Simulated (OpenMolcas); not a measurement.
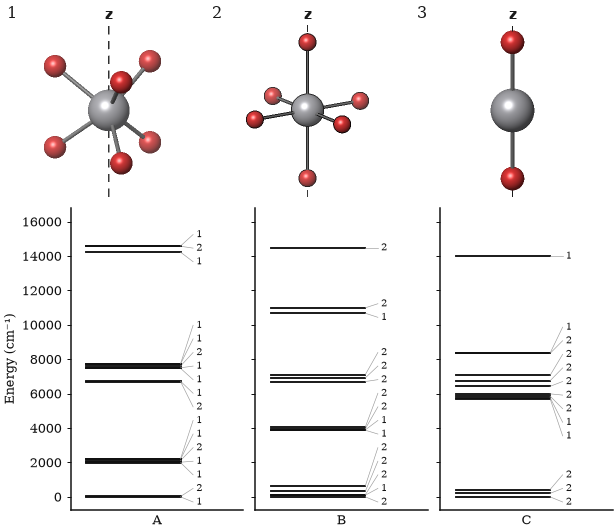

V³⁺ (3d²) among point charges in three arrangements (top) and its lowest levels in each (bottom, numbers are degeneracies). Computed with OpenMolcas: state-averaged CASSCF, active space 2 electrons in the shell 3d, basis ANO-RCC-VDZP, DKH2 scalar Hamiltonian, spin-orbit coupling by RASSI with atomic mean-field integrals.

(1) 6 point charges of −1.5 e at 1.68 Å, arranged as: trigonal prism (D3h), axial distortion 1.09
(2) 6 point charges of −2.2 e at 1.89 Å, arranged as: tetragonal octahedron (D4h), axial distortion 1.12
(3) 2 point charges of −1.3 e at 1.66 Å, arranged as: linear (D∞h)

Question: Match the level schemes to the arrangements.

Answer: A is (2). The ground level is A₁, non-degenerate, 100 % from states of spin multiplicity 3. The next level lies at 21 cm⁻¹ (E). B is (3). The ground level is doubly degenerate, 100 % from states of spin multiplicity 3. Its principal g values are 0.00, 0.00 and 2.00, easy-axis. The next level lies at 97 cm⁻¹. C is (1). The ground level is E, doubly degenerate, 100 % from states of spin multiplicity 3. Its principal g values are all close to zero. The next level lies at 204 cm⁻¹ (E).

Limits of the model: point charges lack covalency, field too small at true ligand charges.

Cost: 3 timed runs behind this needed 4.4 to 5.3 s of wall time each, on one thread (processor not recorded). Launch command: `OMP_NUM_THREADS=1 MOLCAS_MEM=1689 MOLCAS_PROJECT=a pymolcas a.inp > a.log`.
